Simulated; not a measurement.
# InP (F-43m) under uniaxial strain along [001]

Wanted: the shifts of the zone-centre modes of InP (F-43m) with strain.

Method: DFT LDA, scalar-relativistic, plane waves, PAW; PAW set soft_1.

The database entry behind the starting cell differs from later determinations by our own check (0.1 to 0.3 % short, probably kX units), so it need not match the best structure at ambient conditions.

### Step 1. The starting structure

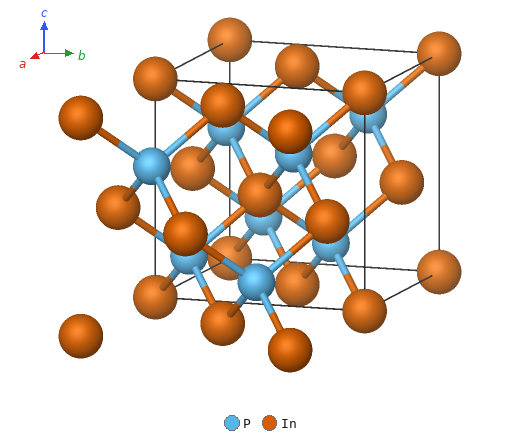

The cell as given, slightly off an axis (phosphorus blue, indium orange). 2×1×1 cells are drawn. This picture shows the conventional cell, with its axes. Bonds to atoms that aren't drawn are left out. Some periodic images of atoms are drawn too.

### Step 2. Bringing the structure to rest

The cell and atoms are relaxed, since residual forces and stress would shift the frequencies.

Contents of input.yaml:

```yaml
crystal:
  lattice:
    - [0.0, 2.9305, 2.9305]
    - [2.9305, 0.0, 2.9305]
    - [2.9305, 2.9305, 0.0]
  atoms:
    - { symbol: P, position: [0.75, 0.75, 0.75] }
    - { symbol: In, position: [0.0, 0.0, 0.0] }
kpoints:
  mp_grid: { grid: [10, 10, 10] }
hamiltonian:
  xc: lda
  pseudopotentials: { kind: paw, paw: { folder: soft_1 }, xc_functional: pbe }
scf:
  occupations: { method: gaussian, width: 0.02 }
output:
  forces: true
  stress: true
  eigenvalues: true
  write_density: true
  write_potential: true
  elf: true
  volumetric_format: npy
relax:
  adjacent_minimum: "off"
  f_tol: 0.005
  max_steps: 80
  cell: { stress_tol: 0.05 }
```

Command:

```
dft run input.yaml --threads 4 --pin off --max-ram 10240MiB --backend cpu --events-out ev --progress --plain --runs-dir out
```

Numbers of over 12 decimals in the logs are rounded to 6 here.

Output:

```text
Engine: dft, aarch64-unknown-linux-gnu
Pseudopotentials: kind: paw
Pseudopotential: P, paw, valence charge 5, recommended cutoff 420 eV (normal), soft_1/P.paw
Pseudopotential: In, paw, valence charge 13, recommended cutoff 420 eV (normal), soft_1/In.paw
Functional definition: SPW92
  exchange = slater_x
  correlation = pw_c
Crystal: 2 atoms, lattice volume = 50.333 Å³
Basis set: ecut = 420 eV, 941 PW (Γ)
Bands: 13, of which v1, the nominal top of the filled ones, is band 9 counted from 1 (8 counted from 0)
Symmetry: 24 space group operations
Space group: F-43m (ITA 216), of the structure as read, at distance tolerance 3.7e-5 Å
k-points: 47 of 1000 (time reversal used)
Non-local potential: P, projectors of the file, l = 0: 2, l = 1: 2, l = 2: 1
Non-local potential: In, projectors of the file, l = 0: 2, l = 1: 2, l = 2: 2, l = 3: 1
PAW form: soft (Blöchl's): semilocal exchange-correlation on the pseudo side does not see the compensation charge
PAW frozen core: P, regenerated for the run's functional, and the local potential with it (the file was generated under x = pbe(κ = 0.804, μ = 0.219515), c = pbe(β = 0.066725))
PAW frozen core: In, regenerated for the run's functional, and the local potential with it (the file was generated under x = pbe(κ = 0.804, μ = 0.219515), c = pbe(β = 0.066725))
PAW one-centre angular grid: P, 110 points (default); XC on 64 Gauss nodes
PAW one-centre angular grid: In, 590 points (default); XC on 64 Gauss nodes
Initial density: superposition of atomic densities (chi_scale 0.1, normalization cell, long waves kept (reshape's long-wave potential 0.00 eV rms))
Initial wavefunctions: pseudopotential atomic-orbital guess
Functional: x = slater, c = lda
SCF iter   1: F=—  HF=-6183.851426 eV  |F-HF|=—  |Δ(HF+E_count)|=         —  Δρ=3.22e-2  dr2=7.73e-1  ethr=3.10e-3  ⟨swp⟩=6.4  Hψ=4231  notcnv=0
preconditioner: auto → none  [insulator: Δε(μ)=0.809 eV  Ē_g=14.376 eV  σ=0.020 eV  W_gap=1.00  n_scr=14 (ndim 8)  ℏωp=22.2 eV  f_vac=0.000  D(μ)=0.00/eV (n_scr^D=0)  ε∞_Penn≈3.4]
SCF iter   2: F=—  HF=-6183.623914 eV  |F-HF|=—  |Δ(HF+E_count)|=   2.28e-1  Δρ=1.51e-2  dr2=9.15e-2  ethr=3.10e-3  ⟨swp⟩=3.5  Hψ=1533  notcnv=0
SCF iter   3: F=—  HF=-6183.603573 eV  |F-HF|=—  |Δ(HF+E_count)|=   2.03e-2  Δρ=5.75e-3  dr2=1.23e-2  ethr=5.08e-4  ⟨swp⟩=2.6  Hψ=1057  notcnv=0
SCF iter   4: F=—  HF=-6183.600944 eV  |F-HF|=—  |Δ(HF+E_count)|=   2.63e-3  Δρ=6.92e-4  dr2=1.12e-4  ethr=6.83e-5  ⟨swp⟩=3.1  Hψ=1210  notcnv=0
SCF iter   5: F=—  HF=-6183.600918 eV  |F-HF|=—  |Δ(HF+E_count)|=   2.58e-5  Δρ=1.38e-4  dr2=5.39e-6  ethr=6.22e-7  ⟨swp⟩=2.0  Hψ=1032  notcnv=0
SCF iter   6: F=—  HF=-6183.600913 eV  |F-HF|=—  |Δ(HF+E_count)|=   5.36e-6  Δρ=1.68e-5  dr2=1.11e-7  ethr=2.99e-8  ⟨swp⟩=2.9  Hψ=1045  notcnv=0
SCF iter   7: F=-6183.600913 eV  HF=-6183.600913 eV  |F-HF|=1.66e-9  |Δ(HF+E_count)|=   7.06e-9  Δρ=1.55e-6  dr2=1.98e-9  ethr=5.56e-10  ⟨swp⟩=11.7  Hψ=4637  notcnv=0
SCF 1 converged in 7 iterations: F = -6183.600913 eV  dr2 = 1.98e-9
  greatest PAW one-centre occupation: 0.982 electrons in one spin orbital (limit 2), on the In atom at site 1 (counted from 0), in its partial waves of l = 2
relax step   1: F+E_penalty+E_count = -6183.60091275 eV  Δ(F+E_penalty+E_count) = +0.000e0 eV  max|allowed force component| = 2.591e-16 eV/Å  Δτ_max = 0.0000 Å  P = -1.201 GPa  Ω = 50.333 Å³  (7 SCF iters, dr2 threshold 1.00e-7 eV, accepted)
Crystal: 2 atoms, lattice volume = 49.324 Å³
Initial density: handed on by an earlier stage of this run
Initial wavefunctions: those handed on with the density
iter 1 solved again at ethr=4.94e-6 eV; its pass at ethr=3.10e-3 eV (dr2=8.89e-4 eV) is discarded
SCF iter   1: F=—  HF=-6183.604573 eV  |F-HF|=—  |Δ(HF+E_count)|=         —  Δρ=1.01e-3  dr2=9.42e-4  ethr=4.94e-6  ⟨swp⟩=2.0  Hψ=4687  notcnv=0
preconditioner: auto → none  [insulator: Δε(μ)=0.600 eV  Ē_g=14.687 eV  σ=0.020 eV  W_gap=1.00  n_scr=14 (ndim 8)  ℏωp=22.4 eV  f_vac=0.005  D(μ)=0.00/eV (n_scr^D=0)  ε∞_Penn≈3.3]
SCF iter   2: F=—  HF=-6183.604288 eV  |F-HF|=—  |Δ(HF+E_count)|=   2.85e-4  Δρ=3.55e-4  dr2=6.66e-5  ethr=4.94e-6  ⟨swp⟩=2.0  Hψ=964  notcnv=0
SCF iter   3: F=—  HF=-6183.604274 eV  |F-HF|=—  |Δ(HF+E_count)|=   1.42e-5  Δρ=1.48e-4  dr2=9.03e-6  ethr=3.70e-7  ⟨swp⟩=2.1  Hψ=747  notcnv=0
SCF iter   4: F=—  HF=-6183.604274 eV  |F-HF|=—  |Δ(HF+E_count)|=   2.27e-9  Δρ=3.79e-5  dr2=6.40e-7  ethr=5.02e-8  ⟨swp⟩=1.6  Hψ=701  notcnv=0
SCF iter   5: F=-6183.604274 eV  HF=-6183.604274 eV  |F-HF|=1.98e-9  |Δ(HF+E_count)|=   7.48e-8  Δρ=4.72e-6  dr2=7.42e-9  ethr=1.11e-9  ⟨swp⟩=11.3  Hψ=4897  notcnv=0
SCF 2 converged in 5 iterations: F = -6183.604274 eV  dr2 = 7.42e-9
  Residual-converged pass: ⟨swp⟩=1.0  Hψ=801  notcnv=0  max |occ|·‖R‖ = 7.1e-9 eV (tolerance 1.0e-8 eV)  dr2=7.42e-9  dr2_onsite=1.34e-9  max |Δocc| = 9.9e-103
relax step   2: F+E_penalty+E_count = -6183.60427417 eV  Δ(F+E_penalty+E_count) = -3.361e-3 eV  max|allowed force component| = 8.211e-17 eV/Å  Δτ_max = 0.0000 Å  P = +0.193 GPa  Ω = 49.324 Å³  energy of the carried Pulay correction = +1.043e-4 eV  (5 SCF iters, dr2 threshold 2.00e-7 eV, accepted)
Crystal: 2 atoms, lattice volume = 49.462 Å³
iter 1 solved again at ethr=9.79e-8 eV; its pass at ethr=3.10e-3 eV (dr2=1.76e-5 eV) is discarded
SCF iter   1: F=—  HF=-6183.604346 eV  |F-HF|=—  |Δ(HF+E_count)|=         —  Δρ=1.39e-4  dr2=1.82e-5  ethr=9.79e-8  ⟨swp⟩=2.9  Hψ=4454  notcnv=0
preconditioner: auto → none  [insulator: Δε(μ)=0.573 eV  Ē_g=14.682 eV  σ=0.020 eV  W_gap=1.00  n_scr=14 (ndim 8)  ℏωp=22.4 eV  f_vac=0.008  D(μ)=0.00/eV (n_scr^D=0)  ε∞_Penn≈3.3]
SCF iter   2: F=—  HF=-6183.604340 eV  |F-HF|=—  |Δ(HF+E_count)|=   5.60e-6  Δρ=4.93e-5  dr2=1.35e-6  ethr=9.79e-8  ⟨swp⟩=2.0  Hψ=786  notcnv=0
SCF iter   3: F=—  HF=-6183.604340 eV  |F-HF|=—  |Δ(HF+E_count)|=   3.13e-7  Δρ=1.95e-5  dr2=1.70e-7  ethr=7.47e-9  ⟨swp⟩=2.9  Hψ=1062  notcnv=0
SCF iter   4: F=-6183.604340 eV  HF=-6183.604340 eV  |F-HF|=5.32e-9  |Δ(HF+E_count)|=   1.19e-8  Δρ=6.80e-6  dr2=1.91e-8  ethr=5.19e-10  ⟨swp⟩=10.1  Hψ=4392  notcnv=0
SCF 3 converged in 4 iterations: F = -6183.604340 eV  dr2 = 1.91e-8
relax step   3: F+E_penalty+E_count = -6183.60433983 eV  Δ(F+E_penalty+E_count) = -6.567e-5 eV  max|allowed force component| = 6.476e-17 eV/Å  Δτ_max = 0.0000 Å  P = -0.006 GPa  Ω = 49.462 Å³  energy of the carried Pulay correction = +8.999e-5 eV  (4 SCF iters, dr2 threshold 9.35e-8 eV, accepted)
Initial wavefunctions: pseudopotential atomic-orbital guess (no wavefunctions were taken with the density)
iter 1 solved again at ethr=1.23e-6 eV; its pass at ethr=3.10e-3 eV (dr2=2.22e-4 eV) is discarded
SCF iter   1: F=—  HF=-6183.604254 eV  |F-HF|=—  |Δ(HF+E_count)|=         —  Δρ=1.48e-5  dr2=3.44e-8  ethr=1.23e-6  ⟨swp⟩=3.1  Hψ=6064  notcnv=0
eigensolver tolerance schedule: the retry pair's looser diagonalisation over-reported the residual by 6459.72 of it (diagonalisation noise at an unbounded share of the residual, at the tolerance the schedule requests for it); recorded, not acted on — ethr = c·dr2/N_el stays at c = 1.0e-1
preconditioner: auto → none  [insulator: Δε(μ)=0.575 eV  Ē_g=14.681 eV  σ=0.020 eV  W_gap=1.00  n_scr=14 (ndim 8)  ℏωp=22.4 eV  f_vac=0.008  D(μ)=0.00/eV (n_scr^D=0)  ε∞_Penn≈3.3]
SCF iter   2: F=—  HF=-6183.604255 eV  |F-HF|=—  |Δ(HF+E_count)|=   1.35e-6  Δρ=7.49e-6  dr2=7.45e-9  ethr=1.91e-10  ⟨swp⟩=3.4  Hψ=1410  notcnv=0
SCF iter   3: F=—  HF=-6183.604255 eV  |F-HF|=—  |Δ(HF+E_count)|=   3.20e-9  Δρ=2.85e-6  dr2=6.26e-9  ethr=4.14e-11  ⟨swp⟩=2.0  Hψ=1034  notcnv=0
SCF iter   4: F=—  HF=-6183.604255 eV  |F-HF|=—  |Δ(HF+E_count)|=   2.07e-9  Δρ=7.68e-7  dr2=1.49e-10  ethr=3.48e-11  ⟨swp⟩=2.0  Hψ=765  notcnv=0
SCF iter   5: F=—  HF=-6183.604255 eV  |F-HF|=—  |Δ(HF+E_count)|=  5.37e-11  Δρ=2.17e-7  dr2=2.06e-11  ethr=1.00e-12  ⟨swp⟩=2.0  Hψ=988  notcnv=0
SCF iter   6: F=-6183.604255 eV  HF=-6183.604255 eV  |F-HF|=2.73e-12  |Δ(HF+E_count)|=  2.73e-12  Δρ=7.99e-8  dr2=1.14e-12  ethr=1.00e-12  ⟨swp⟩=7.4  Hψ=3310  notcnv=0
SCF 4 converged in 6 iterations: F = -6183.604255 eV  dr2 = 1.14e-12
relax step   4: F+E_penalty+E_count = -6183.60425493 eV  Δ(F+E_penalty+E_count) = +8.490e-5 eV  max|allowed force component| = 5.898e-17 eV/Å  Δτ_max = 0.0000 Å  P = -0.008 GPa  Ω = 49.462 Å³  stress off target by 7.78e-3 GPa  SCF on the basis re-selected at this cell (its energy is not comparable with the rows above)  (6 SCF iters)
basis re-selected at this cell: Δ(F+E_penalty+E_count) = +8.490e-5 eV, ΔP = -0.002 GPa vs the last step (what re-selecting the basis moved, of the pressure what is left beyond the Pulay correction that the steps carried, after the strain that the cell walked since its last selection, with what the two solves' SCF thresholds leave and, on support functions, any second-order correction that the steps lacked; it is no m [...]
SCF converged after 6 iterations
Free energy (F): -6183.604255 eV
Harris-Foulkes:  -6183.604255 eV  (|F-HF|=2.73e-12)
Internal energy: -6183.604255 eV  (E = F + TS)
E sigma→0 (E₀):  -6183.604255 eV
Fermi energy:    7.286481 eV
--- Per-component energies (eV) ---
  E_band       = -53.156011
  E_kinetic    = 289.150835
  E_local      = -1325.198426  (includes V_loc(G=0)·N_el)
  E_nonlocal   = 363.947144
  E_hartree    = 529.291297
  E_xc         = -214.136665
  E_vxc        = -151.772131  (∫ρ·V_xc dr)
  E_paw        = -4599.225457  (= ΣΔE_a)
  E_vpaw       = -287.866126  (= ΣTr[D̂ρ^β])
  E_aug_tail   = 0.000084  (compensation charges beyond the density's cutoff)
  E_ewald      = -1227.834954
  E_core_change = 0.401886  (= ΣΔE_core)
  E_smearing   = -0.000000  (= −TS)
  E_closure    = 0.000000  (closes the sum)
  Σ components = -6183.604255   (vs F -6183.604255, Δ=0.00e0)
--- Forces (eV/Å), atoms counted from 1 ---
  atom   1  P      0.00000000    -0.00000000    -0.00000000
  atom   2  In    -0.00000000     0.00000000     0.00000000
  max |Σ_I F_I| component: 6.71e-17 eV/Å
--- Stress (GPa, compression-positive) ---
       -0.007782       0.000000       0.000000
        0.000000      -0.007782       0.000000
        0.000000       0.000000      -0.007782
  P = ⅓ Tr σ = -0.0078 GPa (-0.078 kbar)
--- Band table (eV; the first three rows and the last of 47) ---
  k-point 0: bands = [... 5 lower, -4.6799, 6.9987, 6.9987, 6.9987, 7.5735, 10.9566, 10.9566, 10.9566]
  k-point 1: bands = [... 5 lower, -4.5608, 5.7768, 6.8670, 6.8670, 8.3972, 11.0256, 11.1506, 11.1506]
  k-point 2: bands = [... 5 lower, -4.2181, 4.2067, 6.5707, 6.5707, 8.7034, 11.5368, 11.5368, 11.6686]
  k-point 46: bands = [... 5 lower, -2.0982, 1.1830, 3.9780, 3.9962, 10.6614, 10.9615, 13.0406, 13.4536]
--- Relaxed structure (3 steps of the walk, 3 accepted, 1 SCFs on fresh bases) ---
  F+E_penalty+E_count = -6183.60425493 eV   max|allowed force component| = 5.898e-17 eV/Å   (the final SCF, on the basis selected at the relaxed cell)
  cell:  # Å, volume = 49.4619 Å³
    - [0, 2.913491, 2.913491]
    - [2.913491, 0, 2.913491]
    - [2.913491, 2.913491, 0]
  atoms:
    - { symbol: P, position: [0.750000, 0.750000, 0.750000] }
    - { symbol: In, position: [0, 0, 0] }
```

Wall time 3.6 s (4 threads of Arm Neoverse V2, shared host); peak memory 0.34 GiB.

Relaxation path:

```csv
step,energy less that of the first step (eV),largest force component (eV/Å),pressure (GPa),volume (Å³)
1,0.0000,0.0000,-1.20,50.33
2,-0.0034,0.0000,0.19,49.32
3,-0.0034,0.0000,-0.01,49.46
4*,-0.0033,0.0000,-0.01,49.46
```

Relaxation steps marked * repeat the geometry before them on a plane-wave basis chosen anew for their cell, so energy and pressure can jump there.

The run keeps the 24 symmetry operations that it works with, so distortions that break them were not tested.

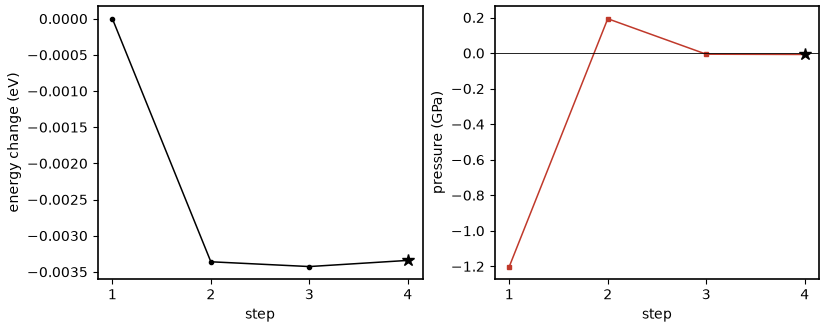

Energy and pressure along the relaxation. Stars mark steps on a basis chosen anew.

```csv
"conventional cell, symmetrised",before,after,change
a (Å),5.861,5.827,-0.6 %
b (Å),5.861,5.827,-0.6 %
c (Å),5.861,5.827,-0.6 %
volume (Å³/atom),25.17,24.73,-1.7 %
```

Final coordinates:

```xyz
2
Lattice="0.0000 2.9135 2.9135 2.9135 0.0000 2.9135 2.9135 2.9135 0.0000" Properties=species:S:1:pos:R:3 pbc="T T T"
P     4.3702    4.3702    4.3702
In    0.0000    0.0000    0.0000
```

This step gave:

```
pressure          : -0.007782 GPa
gap on the k-mesh : 0.5747 eV
volume per atom   : 24.73 Å³
```

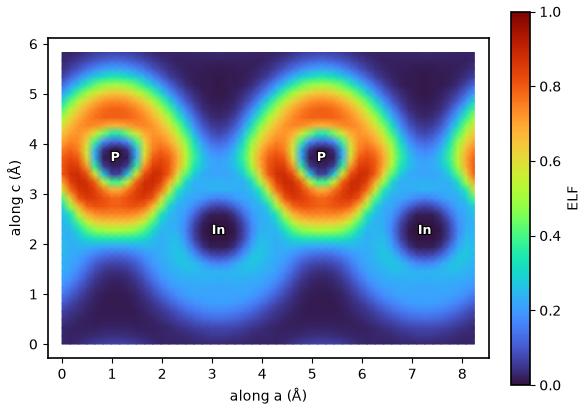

ELF in the ac plane of a cell with a along [110], b along [-110] and c along [001] of the cube at fractional y = 0.000, with atoms of P and In within 0.2 Å of it. It is the smooth field of the valence electrons, not physical close to the nuclei. The map starts off the cell's origin, so that atoms lie inside it.

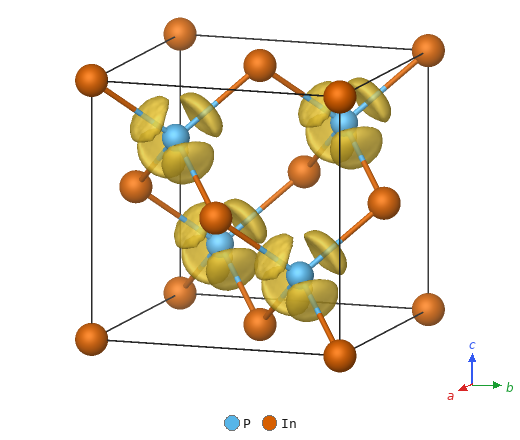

Surface of ELF = 0.81. Bonds to atoms that aren't drawn are left out.

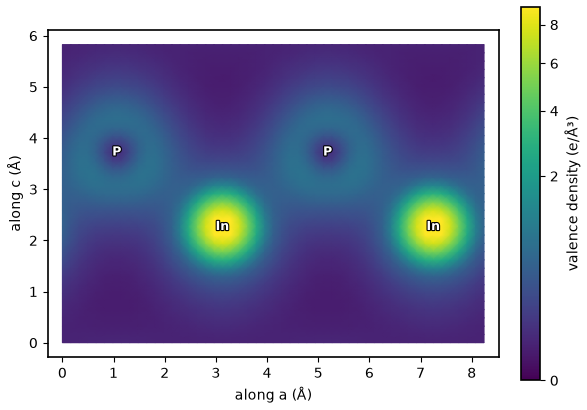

Valence density in the ac plane of a cell with a along [110], b along [-110] and c along [001] of the cube at fractional y = 0.000, with atoms of P and In within 0.2 Å of it. It is the smooth field of the valence electrons, not physical close to the nuclei. The map starts off the cell's origin, so that atoms lie inside it. The colour scale is stretched toward low values.

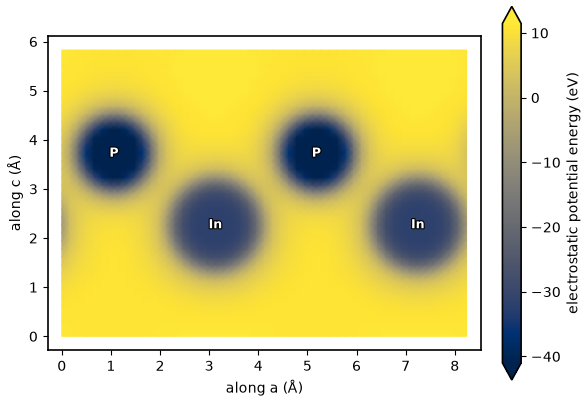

Electrostatic potential energy in the ac plane of a cell with a along [110], b along [-110] and c along [001] of the cube at fractional y = 0.000, with atoms of P and In within 0.2 Å of it. With pseudopotentials it is smooth inside the atoms' cores, unlike the true potential. The map starts off the cell's origin, so that atoms lie inside it.

In this step the volume went from 25.17 to 24.73 Å³/atom.

### Step 3. Tight relaxation

A first tight relaxation and response on 12×12×12 k points, not shown, drew a warning on the mesh, so the tight relaxation is repeated on 20×20×20 points.

Contents of input.yaml:

```yaml
crystal:
  lattice:
    - [0.0, 2.9134906291, 2.9134906291]
    - [2.9134906291, 0.0, 2.9134906291]
    - [2.9134906291, 2.9134906291, 0.0]
  atoms:
    - { symbol: P, position: [0.75, 0.75, 0.75] }
    - { symbol: In, position: [0.0, 0.0, 0.0] }
kpoints:
  mp_grid: { grid: [20, 20, 20] }
hamiltonian:
  xc: lda
  pseudopotentials: { kind: paw, paw: { folder: soft_1 }, xc_functional: pbe }
scf:
  occupations: { method: fixed }
output:
  forces: true
  stress: true
  eigenvalues: true
relax:
  adjacent_minimum: "off"
  f_tol: 0.001
  max_steps: 60
  cell: { stress_tol: 0.01 }
```

Output:

```text
[...]
Crystal: 2 atoms, lattice volume = 49.462 Å³
Basis set: ecut = 420 eV, 941 PW (Γ)
Bands: 13, of which v1, the nominal top of the filled ones, is band 9 counted from 1 (8 counted from 0)
Symmetry: 24 space group operations
[...]
k-points: 256 of 8000 (time reversal used)
[...]
k-point 255: bands = [... 5 lower, -2.0901, 1.1991, 3.9204, 3.9445, 11.1799, 11.3334, 12.4454, 13.0425]
--- Relaxed structure (1 steps of the walk, 1 accepted, 1 SCFs on fresh bases) ---
[...]
cell:  # Å, volume = 49.4619 Å³
    - [0.0, 2.9134906291, 2.9134906291]
    - [2.9134906291, 0.0, 2.9134906291]
    - [2.9134906291, 2.9134906291, 0.0]
  atoms:
    - { symbol: P, position: [0.750000, 0.750000, 0.750000] }
    - { symbol: In, position: [0.0, 0.0, 0.0] }
[key lines of the parts left out:]
SCF converged after 6 iterations
Free energy (F): -6183.604889 eV
Fermi energy:    6.998182 eV
P = ⅓ Tr σ = -0.0003 GPa (-0.003 kbar)
```

Run time: 8.6 s. Hardware: 4 threads; peak memory 0.49 GiB; 33 s of CPU time.

Little changed from the start: no atom moved by 0.005 Å and no cell edge by 0.1 %.

Numbers from this step:

```yaml
pressure: -2.90e-4 GPa
gap_on_the_k_mesh: 0.5750 eV
```

The forces vanish by symmetry and the pressure is 0.000 GPa, within the tolerances set. The cell now holds 24.73 Å³/atom.

(Part 1 of 3 ends here.)

[Logs are printed without paths, hosts, clocks, repeated set-up lines and the standing remarks that a program may print on its own settings, such as how far it seeks lower states.]

[Hosts, paths, dates, database ids (printed as entryN), source tags and the programs' standing remarks are cut or masked in the printed files.]
